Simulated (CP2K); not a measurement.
# SCl2O2 (sulfuryl chloride): r2SCAN/cc-pVDZ

Wanted: the energy of SCl2O2 (sulfuryl chloride). 

The calculation is run with CP2K 2026.2.

4 further runs of the same task are left out: 4 that didn't finish.

**Experimental background.**

From NIST CCCBDB, for the gas: dipole moment 1.81 D.

How close the calculation comes is told below.

## (1) The structure to begin with

The species is SCl2O2 (5 atoms), meant as a singlet with charge 0. SMILES: `O=S(=O)(Cl)Cl`. The coordinates come from a PBE0-D4/def2-TZVP relaxation.

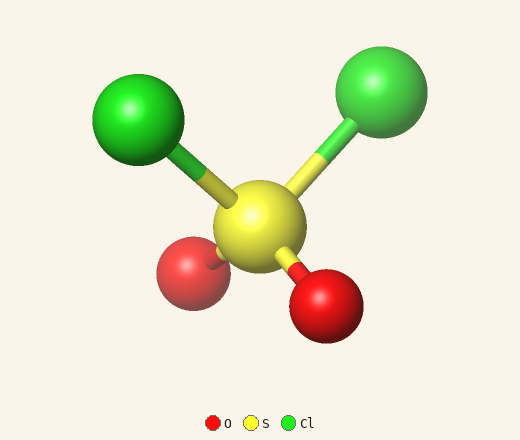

Viewed from a chosen angle; oxygen red, sulfur yellow, chlorine green.

## (2) The energy at r2SCAN/cc-pVDZ

Contents of calc.inp:

```
&GLOBAL
  PROJECT_NAME calc
  RUN_TYPE ENERGY
  PRINT_LEVEL MEDIUM
&END GLOBAL
&FORCE_EVAL
  METHOD QUICKSTEP
  &DFT
    BASIS_SET_FILE_NAME ./cc_pvdz.basis
    POTENTIAL_FILE_NAME POTENTIAL
    &QS
      METHOD GAPW
      EPS_DEFAULT 1.0E-10
    &END QS
    &MGRID
      CUTOFF 280
      REL_CUTOFF 50
      NGRIDS 4
    &END MGRID
    &POISSON
      PERIODIC NONE
      POISSON_SOLVER MULTIPOLE
    &END POISSON
    &SCF
      SCF_GUESS ATOMIC
      EPS_SCF 1.0E-06
      MAX_SCF 50
      &OT
        MINIMIZER DIIS
        PRECONDITIONER FULL_ALL
      &END OT
      &OUTER_SCF
        EPS_SCF 1.0E-06
        MAX_SCF 5
      &END OUTER_SCF
    &END SCF
    &XC
      &XC_FUNCTIONAL
        &MGGA_X_R2SCAN
        &END MGGA_X_R2SCAN
        &MGGA_C_R2SCAN
        &END MGGA_C_R2SCAN
      &END XC_FUNCTIONAL
    &END XC
    ! extra output
    &PRINT
      &MOMENTS
        PERIODIC F
        REFERENCE COM
        MAX_MOMENT 1
      &END MOMENTS
      &MO_CUBES
        NLUMO 1
        NHOMO -1
        WRITE_CUBE F
      &END MO_CUBES
      &LOWDIN ON
      &END LOWDIN
      &HIRSHFELD OFF
      &END HIRSHFELD
      &MO_MOLDEN ON
        NDIGITS 8
        NLUMO 1
      &END MO_MOLDEN
    &END PRINT
  &END DFT
  &SUBSYS
    &CELL
      ABC 9.2 9.6 9.8
      PERIODIC NONE
    &END CELL
    &COORD
      UNIT bohr
      O      1.6366918     0.5674848    -2.3557326
      S     -0.1294462     0.2396173    -0.3737878
      O     -2.6110346     1.2353140    -0.4554240
      Cl    -0.3960866    -3.4869226     0.3399617
      Cl     1.4998756     1.4445066     2.8451717
    &END COORD
    &TOPOLOGY
      &CENTER_COORDINATES
      &END CENTER_COORDINATES
    &END TOPOLOGY
    &KIND O
      BASIS_SET cc-pVDZ
      POTENTIAL ALL
      LEBEDEV_GRID 194
      RADIAL_GRID 100
    &END KIND
    &KIND S
      BASIS_SET cc-pVDZ
      POTENTIAL ALL
      LEBEDEV_GRID 194
      RADIAL_GRID 100
    &END KIND
    &KIND Cl
      BASIS_SET cc-pVDZ
      POTENTIAL ALL
      LEBEDEV_GRID 194
      RADIAL_GRID 100
    &END KIND
  &END SUBSYS
&END FORCE_EVAL
```

Command:

```console
$ OMP_NUM_THREADS=1 cp2k.psmp -i calc.inp > calc.out 2>&1
```

What it wrote:

```text
CP2K| version string:                                       CP2K version 2026.2
[...]
 GLOBAL| Method name                                                        CP2K
[...]
 GLOBAL| Run type                                                         ENERGY
[...]
 DFT| Spin restricted Kohn-Sham (RKS) calculation                            RKS
 DFT| Multiplicity                                                             1
[...]
 DFT| Charge                                                                   0
[...]
 FUNCTIONAL| MGGA_X_R2SCAN:
[...]
 FUNCTIONAL| MGGA_C_R2SCAN:
[...]
 QS| Method:                                                                GAPW
[...]
 QS| Density cutoff [a.u.]:                                                140.0
[...]
 QS| Relative density cutoff [a.u.]:                                        25.0
[...]
                             - Atoms:                                          5
[...]
                             - Spherical basis functions:                     82
[...]
 Number of electrons:                                                         66
[...]
     1 OT DIIS     0.15E+00    1.3     0.57165821     -1381.9017639756 -1.38E+03
[...]
    15 OT DIIS     0.15E+00    1.4     0.00000091     -1468.8225036047 -1.15E-09
  *** SCF run converged in    15 steps ***
[...]
  Overlap energy of the core charge distribution:               0.00000393703887
  Self energy of the core charge distribution:               -715.44858537799564
  Core Hamiltonian energy:                                   -771.97659154493465
  Hartree energy:                                             118.73382020760390
  Exchange-correlation energy:                                -19.94518976776801
[...]
                     Mulliken Population Analysis
 #  Atom  Element  Kind  Atomic population                           Net charge
       1     O        1          8.319135                             -0.319135
       2     S        2         15.224926                              0.775074
       3     O        1          8.318397                             -0.318397
       4     Cl       3         17.068033                             -0.068033
       5     Cl       3         17.069510                             -0.069510
 # Total charge                             66.000000                  0.000000
[...]
  Dipole moment [Debye]
    X=  0.3517803E+00 Y= -0.6751896E+00 Z=  0.1030583E+01  Total=      1.2813008
[...]
 HOMO - LUMO gap [eV] :    4.811387
 ENERGY| Total FORCE_EVAL ( QS ) energy [hartree]          -1468.822503604659005
[...]
```

It took 94 s on 1 thread of Arm Neoverse V1, shared host; peak memory 0.54 GiB.

## (3) Outcome

At r2SCAN/cc-pVDZ:

```
     quantity           value
 total energy  -1468.82250 Eh
dipole moment          1.28 D
  HOMO energy        -8.50 eV
  LUMO energy        -3.69 eV
HOMO–LUMO gap         4.81 eV
```

What this shows: Experiment gives 1.81 D for the dipole moment (NIST CCCBDB), so the computed value is 0.53 D (29 %) too low.
